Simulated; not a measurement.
**BaThO3 (Pm-3m): a soft mode frozen in**

Which phase does BaThO3 (Pm-3m) fall into along its unstable mode, and how much energy does it gain?

Calculated with an electronic-structure code; DFT PBEsol, scalar-relativistic, plane waves, PAW.

The database entry behind the starting cell is an old determination (1934), so it need not match the best structure at ambient conditions.

### Step 1. Set-up

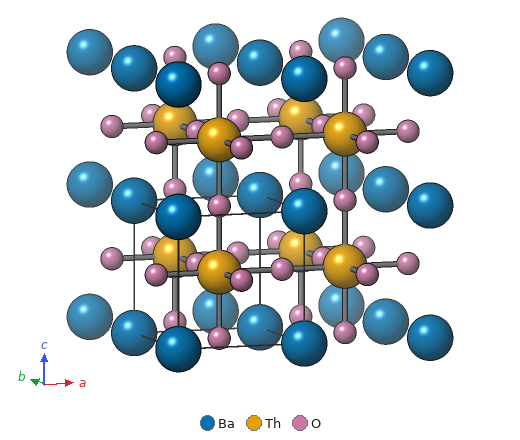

The cell as given, slightly off an axis (barium blue, thorium orange, oxygen pink). 2×2×2 cells are drawn. Some periodic images of atoms are drawn too.

Coordinates:

```cif
data_structure
_symmetry_space_group_name_H-M 'Pm-3m'
_symmetry_Int_Tables_number 221
_cell_length_a 4.4800
_cell_length_b 4.4800
_cell_length_c 4.4800
_cell_angle_alpha 90.000
_cell_angle_beta 90.000
_cell_angle_gamma 90.000
_cell_volume 89.92
loop_
_atom_site_label
_atom_site_type_symbol
_atom_site_symmetry_multiplicity
_atom_site_Wyckoff_symbol
_atom_site_fract_x
_atom_site_fract_y
_atom_site_fract_z
_atom_site_occupancy
Ba1 Ba 1 a 0.00000 0.00000 0.00000 1
Th1 Th 1 b 0.50000 0.50000 0.50000 1
O1 O 3 c 0.50000 0.50000 0.00000 1
```

### Step 2. The dispersion

Stability and thermal properties need the whole zone. Linear response on a 4×4×4 q mesh gives force constants as far as a supercell of that size would, and the tensors from the zone-centre run are typed in so that the long-range dipole term is interpolated apart.

The input, input.yaml:

```yaml
crystal:
  lattice:
    - [4.48, 0.0, 0.0]
    - [0.0, 4.48, 0.0]
    - [0.0, 0.0, 4.48]
  atoms:
    - { symbol: Ba, position: [0.0, 0.0, 0.0] }
    - { symbol: Th, position: [0.5, 0.5, 0.5] }
    - { symbol: O, position: [0.5, 0.5, 0.0] }
    - { symbol: O, position: [0.0, 0.5, 0.5] }
    - { symbol: O, position: [0.5, 0.0, 0.5] }
kpoints:
  mp_grid: { grid: [8, 8, 8] }
hamiltonian:
  xc: pbesol
scf:
  occupations: { method: fixed }
output:
  eigenvalues: true
phonons:
  method: dfpt
  qmesh: [4, 4, 4]
  temperatures: { t_max: 400, t_step: 50 }
  qpath:
    path:
      - [[0.0, 0.0, 0.0], [0.0, 0.5, 0.0], [0.5, 0.5, 0.0], [0.0, 0.0, 0.0], [0.5, 0.5, 0.5], [0.0, 0.5, 0.0]]
      - [[0.5, 0.5, 0.5], [0.5, 0.5, 0.0]]
    npoints: 10
  non_analytic_term:
    high_frequency_dielectric_tensor: [[4.4035, 0.0, 0.0], [0.0, 4.4035, 0.0], [0.0, 0.0, 4.4035]]
    born_effective_charges:
      - { species: Ba, tensor: [[2.7732, 0.0, 0.0], [0.0, 2.7732, 0.0], [0.0, 0.0, 2.7732]] }
      - { species: Th, tensor: [[5.0264, 0.0, 0.0], [0.0, 5.0264, 0.0], [0.0, 0.0, 5.0264]] }
      - { species: O, tensor: [[-1.5887, 0.0, 0.0], [0.0, -1.5887, 0.0], [0.0, 0.0, -4.6221]] }
      - { species: O, tensor: [[-4.6221, 0.0, 0.0], [0.0, -1.5887, 0.0], [0.0, 0.0, -1.5887]] }
      - { species: O, tensor: [[-1.5887, 0.0, 0.0], [0.0, -4.6221, 0.0], [0.0, 0.0, -1.5887]] }
    source: "zone-centre run at this cell"
```

On the command line:

```sh
$ dft run input.yaml --threads 8 --pin off --max-ram 16384MiB --backend cpu --events-out ev --progress --plain --runs-dir out
```

Numbers of over 12 decimals in the logs are rounded to 6 here.

Output:

```text
Engine: dft, aarch64-unknown-linux-gnu
Pseudopotentials: kind: paw
Pseudopotential: Ba, paw, valence charge 10, recommended cutoff 420 eV (normal), Ba.paw
Pseudopotential: Th, paw, valence charge 12, recommended cutoff 420 eV (normal), Th.paw
Pseudopotential: O, paw, valence charge 6, recommended cutoff 420 eV (normal), O.paw
Functional definition: PBEsol
  exchange = pbesol_x
  correlation = pbesol_c
Crystal: 5 atoms, lattice volume = 89.915 Å³
Basis set: ecut = 420 eV, 1791 PW (Γ), exchange–correlation on 60×60×60 points (8 copies of the dense FFT grid, shifted against one another)
Bands: 25, of which v1, the nominal top of the filled ones, is band 20 counted from 1 (19 counted from 0)
Symmetry: 48 space group operations
k-points: 35 of 512
Non-local potential: Ba, projectors of the file, l = 0: 3, l = 1: 2, l = 2: 2, l = 3: 2
Non-local potential: Th, projectors of the file, l = 0: 3, l = 1: 2, l = 2: 2, l = 3: 3
Non-local potential: O, projectors of the file, l = 0: 2, l = 1: 2, l = 2: 1
PAW form: soft (Blöchl's): semilocal exchange-correlation on the pseudo side does not see the compensation charge
PAW frozen core: Ba, regenerated for the run's functional, and the local potential with it (the file was generated under x = pbe(κ = 0.804, μ = 0.219515), c = pbe(β = 0.066725))
PAW frozen core: Th, regenerated for the run's functional, and the local potential with it (the file was generated under x = pbe(κ = 0.804, μ = 0.219515), c = pbe(β = 0.066725))
PAW frozen core: O, regenerated for the run's functional, and the local potential with it (the file was generated under x = pbe(κ = 0.804, μ = 0.219515), c = pbe(β = 0.066725))
PAW one-centre angular grid: Ba, 194 points (default); XC on 64 Gauss nodes
PAW one-centre angular grid: Th, 590 points (default); XC on 64 Gauss nodes
PAW one-centre angular grid: O, 110 points (default); XC on 64 Gauss nodes
Initial density: superposition of atomic densities (neutral atoms: chi_scale 0, normalization atom), corrected by the library's trained network
Initial wavefunctions: pseudopotential atomic-orbital guess
Functional: x = pbesol(κ = 0.804, μ = 0.123457), c = pbesol(β = 0.046)
SCF iter   1: F=—  HF=-20610.060581 eV  |F-HF|=—  |Δ(HF+E_count)|=         —  Δρ=1.58e-2  dr2=2.01e-1  ethr=1.77e-3  ⟨swp⟩=5.3  Hψ=3984  notcnv=0  defer=69
preconditioner: auto → Resta (q_TF=auto, 2.384 Å⁻¹)  ε∞=4.4  [insulator: Δε(μ)=2.664 eV  Ē_g=12.828 eV  n_scr=18 (ndim 8)  ℏωp=23.5 eV  f_vac=0.001  ε∞_Penn≈4.4]
SCF iter   2: F=—  HF=-20610.017630 eV  |F-HF|=—  |Δ(HF+E_count)|=   4.30e-2  Δρ=5.44e-3  dr2=1.84e-2  ethr=5.03e-4  ⟨swp⟩=2.5  Hψ=1765  notcnv=0  defer=92
SCF iter   3: F=—  HF=-20610.013556 eV  |F-HF|=—  |Δ(HF+E_count)|=   4.07e-3  Δρ=1.11e-3  dr2=1.10e-3  ethr=4.60e-5  ⟨swp⟩=2.5  Hψ=1328  notcnv=0  defer=99
SCF iter   4: F=—  HF=-20610.013446 eV  |F-HF|=—  |Δ(HF+E_count)|=   1.10e-4  Δρ=1.75e-4  dr2=1.34e-5  ethr=2.74e-6  ⟨swp⟩=2.9  Hψ=1655  notcnv=0  defer=99
SCF iter   5: F=—  HF=-20610.013448 eV  |F-HF|=—  |Δ(HF+E_count)|=   2.75e-6  Δρ=5.34e-5  dr2=3.51e-6  ethr=3.35e-8  ⟨swp⟩=2.0  Hψ=1540  notcnv=0  defer=94
SCF iter   6: F=—  HF=-20610.013446 eV  |F-HF|=—  |Δ(HF+E_count)|=   1.97e-6  Δρ=1.26e-5  dr2=2.27e-7  ethr=8.76e-9  ⟨swp⟩=2.1  Hψ=1185  notcnv=0  defer=59
SCF iter   7: F=—  HF=-20610.013446 eV  |F-HF|=—  |Δ(HF+E_count)|=  6.66e-10  Δρ=1.71e-6  dr2=5.26e-9  ethr=5.67e-10  ⟨swp⟩=2.5  Hψ=1488  notcnv=0  defer=59
SCF iter   8: F=—  HF=-20610.013446 eV  |F-HF|=—  |Δ(HF+E_count)|=  7.28e-11  Δρ=3.03e-7  dr2=7.38e-11  ethr=1.32e-11  ⟨swp⟩=2.0  Hψ=1441  notcnv=0  defer=59
SCF iter   9: F=-20610.013446 eV  HF=-20610.013446 eV  |F-HF|=1.09e-11  |Δ(HF+E_count)|=  1.46e-11  Δρ=4.52e-8  dr2=1.77e-12  ethr=1.00e-12  ⟨swp⟩=14.5  Hψ=6493  notcnv=0
SCF 1 converged in 9 iterations: F = -20610.013446 eV  dr2 = 1.77e-12
  greatest PAW one-centre occupation: 0.981 electrons in one spin orbital (limit 2), on the Th atom at site 1 (counted from 0), in its partial waves of l = 0
NSCF: frozen V_eff on 35 k-points
NSCF: frozen V_eff on 125 k-points
DFPT response loops at q = (0, 0, 0) (fractional): preconditioner auto → none (the input reference at scf.mixing.eps_inf says where Resta's filter doesn't serve); β = 0.50; Broyden in place of MSR1
NSCF: frozen V_eff on 400 k-points
DFPT response loops at q = (0, 0, 0.25) (fractional): preconditioner auto → Resta (q_TF=auto, 2.384 Å⁻¹)  ε∞=4.5 (no band partly filled); β = 1.00, the filter's whole step (`scf.mixing.beta` (0.50) is not read by the response loops at its default; to damp them type it under 1.00, their step now; it binds the ground state too); Broyden in place of MSR1
NSCF: frozen V_eff on 250 k-points
DFPT response loops at q = (0, 0, -0.5) (fractional): mixed as the last ones told, above
NSCF: frozen V_eff on 640 k-points
DFPT response loops at q = (0, 0.25, 0.25) (fractional): mixed as the last ones told, above
NSCF: frozen V_eff on 400 k-points
DFPT response loops at q = (0, 0.25, -0.5) (fractional): mixed as the last ones told, above
NSCF: frozen V_eff on 250 k-points
DFPT response loops at q = (0, -0.5, -0.5) (fractional): mixed as the last ones told, above
NSCF: frozen V_eff on 1024 k-points
DFPT response loops at q = (0.25, 0.25, 0.25) (fractional): mixed as the last ones told, above
NSCF: frozen V_eff on 640 k-points
DFPT response loops at q = (0.25, 0.25, -0.5) (fractional): mixed as the last ones told, above
NSCF: frozen V_eff on 400 k-points
DFPT response loops at q = (0.25, -0.5, -0.5) (fractional): mixed as the last ones told, above
NSCF: frozen V_eff on 250 k-points
DFPT response loops at q = (-0.5, -0.5, -0.5) (fractional): mixed as the last ones told, above
SCF converged after 9 iterations
Free energy (F): -20610.013446 eV
Harris-Foulkes:  -20610.013446 eV  (|F-HF|=1.09e-11)
Internal energy: -20610.013446 eV  (E = F + TS)
E sigma→0 (E₀):  -20610.013446 eV
Fermi energy:    10.170502 eV
--- Per-component energies (eV) ---
  E_band       = -20.509732
  E_kinetic    = 928.731737
  E_local      = -1749.453036  (includes V_loc(G=0)·N_el)
  E_nonlocal   = 364.812600
  E_hartree    = 613.512172
  E_xc         = -776.307577
  E_vxc        = -599.978630  (∫ρ·V_xc dr)
  E_paw        = -17471.502492  (= ΣΔE_a)
  E_vpaw       = -191.654002  (= ΣTr[D̂ρ^β])
  E_aug_tail   = 0.007285  (compensation charges beyond the density's cutoff)
  E_ewald      = -2520.208761
  E_core_change = 0.394625  (= ΣΔE_core)
  E_smearing   = -0.000000  (= −TS)
  E_closure    = 0.000000  (closes the sum)
  Σ components = -20610.013446   (vs F -20610.013446, Δ=0.00e0)
--- Band table (eV; the first three rows and the last of 35) ---
  k-point 0: bands = [... 16 lower, 8.0248, 10.1705, 10.1705, 10.1705, 13.0752, 13.0752, 13.2114, 13.5609, ... 1 higher]
  k-point 1: bands = [... 16 lower, 7.9830, 9.7310, 10.1313, 10.1313, 13.2685, 13.2764, 13.5371, 13.6314, ... 1 higher]
  k-point 2: bands = [... 16 lower, 7.8720, 8.7135, 10.0483, 10.0483, 13.7414, 13.7731, 13.8364, 14.4184, ... 1 higher]
  k-point 34: bands = [... 16 lower, 7.1840, 8.9978, 8.9978, 8.9978, 13.9485, 13.9485, 13.9485, 14.9910, ... 1 higher]
--- Phonons (Γ-DFPT): 4 representative perturbations + reference (Σ response iterations 12) ---
  ASR residual: 3.230e-5 → 0.000e0 eV/Å²; symmetrization residual: 2.222e-6 eV/Å²
  ASR residual per site (eV/Å²): 1.57e-5 1.17e-5 3.23e-5 3.23e-5 3.23e-5
  Γ frequencies (cm⁻¹): -132.75 -132.75 -132.75 -117.83 -117.83 -117.83 0.00 0.00 0.00 119.38 119.38 119.38 536.63 536.63 536.63
--- Phonons (arbitrary-q DFPT): 10 irreducible q on the 4×4×4 mesh ---
  q = [0.0000, 0.0000, 0.0000] (star 1, of the zone-centre solve; hermiticity 2.66e-7, symmetrization 1.10e-13): -132.75 -132.75 -132.75 -117.83 -117.83 -117.83 -0.00 -0.00 0.00 119.38 119.38 119.38 536.63 536.63 536.63
  q = [0.0000, 0.0000, 0.2500] (star 6, 9 solved perturbations in 1560 linear systems a pass and spin channel, the states on 200 of 512 k-point pairs; hermiticity 1.25e-7, symmetrization 6.62e-14): -116.14 -116.14 -93.12 -93.12 -92.75 46.03 46.03 79.68 106.25 114.06 114.06 209.43 537.08 537.08 706.53
  q = [0.0000, 0.0000, -0.5000] (star 3, 9 solved perturbations in 975 linear systems a pass and spin channel, the states on 125 of 512 k-point pairs; hermiticity 1.12e-7, symmetrization 4.42e-11): -93.06 -93.06 -81.08 -81.08 -60.55 81.94 81.94 97.00 106.34 106.34 126.62 250.44 537.48 537.48 720.54
  q = [0.0000, 0.2500, 0.2500] (star 12, 9 solved perturbations in 2460 linear systems a pass and spin channel, the states on 320 of 512 k-point pairs; hermiticity 1.46e-7, symmetrization 8.89e-15): -160.69 -122.66 -93.10 -68.55 -54.13 52.06 75.46 94.31 108.66 144.47 168.45 235.77 536.96 537.43 736.29
  q = [0.0000, 0.2500, -0.5000] (star 12, 15 solved perturbations on 200 of 512 k-point pairs; hermiticity 1.13e-7, symmetrization 4.65e-11): -171.01 -111.61 -95.75 -57.05 -32.76 83.23 89.30 99.42 102.43 168.60 194.24 262.12 536.30 537.74 754.22
  q = [0.0000, -0.5000, -0.5000] (star 3, 9 solved perturbations in 975 linear systems a pass and spin channel, the states on 125 of 512 k-point pairs; hermiticity 1.55e-7, symmetrization 5.37e-11): -198.25 -124.44 -124.44 35.02 77.67 85.30 85.30 104.16 104.16 210.67 210.67 277.03 534.28 537.96 778.08
  q = [0.2500, 0.2500, 0.2500] (star 8, 4 solved perturbations in 1376 linear systems a pass and spin channel, the states on 512 of 512 k-point pairs; hermiticity 6.47e-8, symmetrization 4.80e-14): -166.33 -154.31 -154.31 -57.23 -57.23 51.21 138.12 138.12 139.71 181.96 181.96 241.07 535.74 535.74 761.41
  q = [0.2500, 0.2500, -0.5000] (star 12, 9 solved perturbations in 2460 linear systems a pass and spin channel, the states on 320 of 512 k-point pairs; hermiticity 4.89e-8, symmetrization 4.75e-11): -178.73 -167.13 -154.58 -59.98 -57.16 35.30 136.90 145.99 182.77 193.42 205.46 256.71 534.51 534.53 778.84
  q = [0.2500, -0.5000, -0.5000] (star 6, 9 solved perturbations in 1560 linear systems a pass and spin channel, the states on 200 of 512 k-point pairs; hermiticity 4.63e-8, symmetrization 5.34e-11): -203.28 -176.37 -176.37 -56.85 -56.85 -22.47 146.06 181.67 181.67 222.40 222.40 260.38 531.39 532.97 797.56
  q = [-0.5000, -0.5000, -0.5000] (star 1, 4 solved perturbations in 350 linear systems a pass and spin channel, the states on 125 of 512 k-point pairs; hermiticity 6.40e-8, symmetrization 5.31e-11): -208.30 -208.30 -208.30 -57.32 -57.32 -57.32 190.31 190.31 190.31 243.27 243.27 243.27 528.46 528.46 813.22
  sum rule: each row above includes the acoustic sum rule's correction from the zone centre's row sums; it moved no ω² by more than (0.74 cm⁻¹)²
  mesh force constants: q→R imaginary residual 1.12e-18; ASR residual 3.230e-5 → 0.000e0 eV/Å²; symmetrization residual 3.197e-14 eV/Å²
  interpolated dispersion: 63 rows × 15 modes
  density of states and harmonic sums: on the 16×16×16 q-mesh, interpolated from the force constants of a 4×4×4 supercell (with the dipole–dipole term of supplied tensors)
  largest difference from the sums on the solved wave vectors: F 8.19e-3 eV, S 2.97e-5 and C_V 8.69e-6 eV/K
  zero-point energy: 0.176013 eV/cell   skipped modes (ω ≤ 0): 826, of them read as no rigid motion or as one in doubt: 823 (4.974e0 modes/cell left out, lowest -208.30 cm⁻¹)   left out of the sums: 3.32e-1 of the cell's modes: C_V's classical limit lies that fraction below 3 k_B per atom; for a crystal, a wire or a layer, F and S can be off by more, and a phonons.interpolated_qmesh denser along its periods is the remedy for the sampling
```

Wall time 8.9 min (8 threads of Arm Neoverse V1, shared host); peak memory 3 GiB; 68 min of CPU time.

The column dr2 measures how far the density is from self-consistency, as an energy; F and HF (Harris–Foulkes) agree once it is small.

Numbers from this step:

* gap on the k-mesh: 2.905 eV
* volume per atom: 17.98 Å³
* sum-rule residual before enforcement: 3.23e-5 eV/Å²
* lowest frequency on the path: -208.3 cm⁻¹
* point group: m-3m
* highest frequency on the path or at a solved wavevector: 813.2 cm⁻¹
* highest optical mode at the zone centre (no LO-TO term): 536.6 cm⁻¹
* lowest optical zone-centre mode: -132.8 cm⁻¹
* lowest mode on the q mesh (acoustic modes at Γ apart): -208.3 cm⁻¹

Frequencies (cm⁻¹) solved at each irreducible wavevector; negative means imaginary. Frequencies by wavevector, by row:

```
q in reciprocal lattice units  star  mode 1  mode 2  mode 3  mode 4  mode 13  mode 14  mode 15
                        0 0 0     1  -132.8  -132.8  -132.8  -117.8    536.6    536.6    536.6
                     0 0 0.25     6  -116.1  -116.1   -93.1   -93.1    537.1    537.1    706.5
                     0 0 -0.5     3   -93.1   -93.1   -81.1   -81.1    537.5    537.5    720.5
                  0 0.25 0.25    12  -160.7  -122.7   -93.1   -68.5      537    537.4    736.3
                  0 0.25 -0.5    12    -171  -111.6   -95.8     -57    536.3    537.7    754.2
                  0 -0.5 -0.5     3  -198.2  -124.4  -124.4      35    534.3      538    778.1
               0.25 0.25 0.25     8  -166.3  -154.3  -154.3   -57.2    535.7    535.7    761.4
               0.25 0.25 -0.5    12  -178.7  -167.1  -154.6     -60    534.5    534.5    778.8
               0.25 -0.5 -0.5     6  -203.3  -176.4  -176.4   -56.9    531.4      533    797.6
               -0.5 -0.5 -0.5     1  -208.3  -208.3  -208.3   -57.3    528.5    528.5    813.2
```

Interpolated from a 4×4×4 q mesh, with the LO-TO term (at Γ the limit along the path; where Γ stands inside the path, tables give the limit on arrival). Phonon branches along the path, in cm⁻¹:

```
    point  branch 1  branch 2  branch 3  branch 4  branch 12  branch 13  branch 14  branch 15
        Γ      -133      -133      -118      -118        157        537        537        692
        X       -93       -93       -81       -81        250        538        538        720
        M      -198      -124      -124        35        277        534        538        778
        Γ      -133      -133      -118      -118        157        537        537        692
        R      -208      -208      -208       -57        243        528        528        813
        X       -93       -93       -81       -81        250        538        538        720
jump to R      -208      -208      -208       -57        243        528        528        813
        M      -198      -124      -124        35        277        534        538        778
```

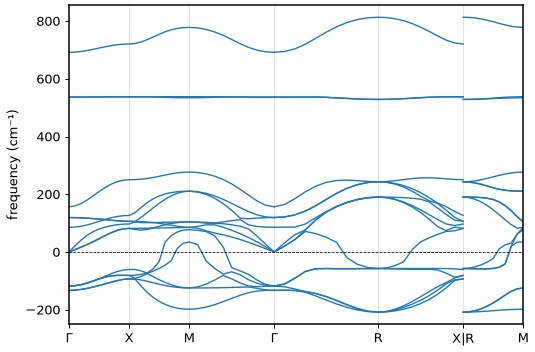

Phonon branches along the path.

Symmetry leaves 10 wavevectors to solve. The lowest mode among them, the acoustic zeros apart, lies at q = (-0.5, -0.5, -0.5) and is imaginary, 208.3i cm⁻¹, so the energy falls along it.

### Step 3. The mode frozen in, largest atomic shift 0 Å

The mode followed lies at q = (-0.5, -0.5, -0.5) with frequency 208.3i cm⁻¹ and is 3-fold degenerate, the softest among the wavevectors solved. At small amplitude the distorted cell has space group no. 167 by a symmetry search on the positions. The undistorted cell that holds it gives the zero of energy on the same k mesh.

System of this step: BaThO3. It takes space group Pm-3m (No. 221, cubic). The conventional cell has a = 4.480 Å, b = 4.480 Å, c = 4.480 Å, α = 90.00°, β = 90.00°, γ = 90.00°. Nearest to Ba lie 12 O at 3.17 Å. Nearest to Th lie 6 O at 2.24 Å. Nearest to O lie 2 Th at 2.24 Å and 4 Ba at 3.17 Å. Farther neighbours and most contacts between anions are not listed.

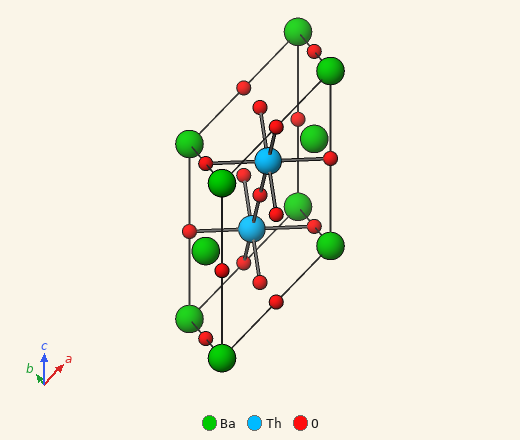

The cell of this step (barium green, thorium blue, oxygen red). Some periodic images of atoms are drawn too.

The input, input.yaml:

```yaml
crystal:
  lattice:
    - [4.48, 4.48, 0.0]
    - [4.48, 0.0, 4.48]
    - [4.48, 0.0, -4.48]
  atoms:
    - { symbol: Ba, position: [0.0, 0.0, 0.0] }
    - { symbol: Ba, position: [0.0, 0.5, 0.5] }
    - { symbol: Th, position: [0.5, 0.25, 0.75] }
    - { symbol: Th, position: [0.5, 0.75, 0.25] }
    - { symbol: O, position: [0.5, 0.0, 0.0] }
    - { symbol: O, position: [0.5, 0.5, 0.5] }
    - { symbol: O, position: [0.5, 0.0, 0.5] }
    - { symbol: O, position: [0.5, 0.5, 0.0] }
    - { symbol: O, position: [0.0, 0.5, 0.0] }
    - { symbol: O, position: [0.0, 0.0, 0.5] }
kpoints:
  mp_grid: { grid: [6, 6, 6] }
hamiltonian:
  xc: pbesol
scf:
  occupations: { method: gaussian, width: 0.02 }
output:
  forces: true
  stress: true
  eigenvalues: true
```

Output:

```text
[...]
Crystal: 10 atoms, lattice volume = 179.831 Å³
Basis set: ecut = 420 eV, 3527 PW (Γ), exchange–correlation on 90×90×90 points (8 copies of the dense FFT grid, shifted against one another)
Bands: 50, of which v1, the nominal top of the filled ones, is band 40 counted from 1 (39 counted from 0)
Symmetry: 96 space group operations
[...]
k-points: 16 of 216
[...]
k-point 0: bands = [... 36 lower, 8.9978, 10.1706, 10.1706, 10.1706, 13.0752, 13.0752, 13.2115, 13.5610, ... 5 higher]
  k-point 1: bands = [... 36 lower, 8.9141, 9.9243, 9.9243, 9.9512, 13.3100, 13.3100, 13.5692, 13.8176, ... 5 higher]
  k-point 2: bands = [... 36 lower, 8.6987, 9.2907, 9.2907, 9.3730, 13.7501, 13.7501, 14.1021, 14.3894, ... 5 higher]
  k-point 15: bands = [... 36 lower, 8.8246, 9.1818, 9.8327, 9.9024, 14.6411, 14.6428, 14.6748, 14.8849, ... 5 higher]
[key lines of the parts left out:]
SCF converged after 6 iterations
Free energy (F): -41220.026628 eV
Fermi energy:    11.622923 eV
P = ⅓ Tr σ = 5.4575 GPa (54.575 kbar)
```

Wall time 2.3 s (8 threads); peak memory 0.74 GiB; 15 s of CPU time.

This step gave:

```yaml
pressure: 5.457 GPa
energy_from_the_undistorted_cell: 0 meV/atom
```

At this level the gap is 2.90 eV on the k-mesh of the self-consistent run, which can miss the band edges.

(Part 1 of 3 ends here.)

[Logs are printed without paths, hosts, clocks, repeated set-up lines and the standing remarks that a program may print on its own settings, such as how far it seeks lower states.]

[Hosts, paths, dates, database ids (printed as entryN), source tags and the programs' standing remarks are cut or masked in the printed files.]
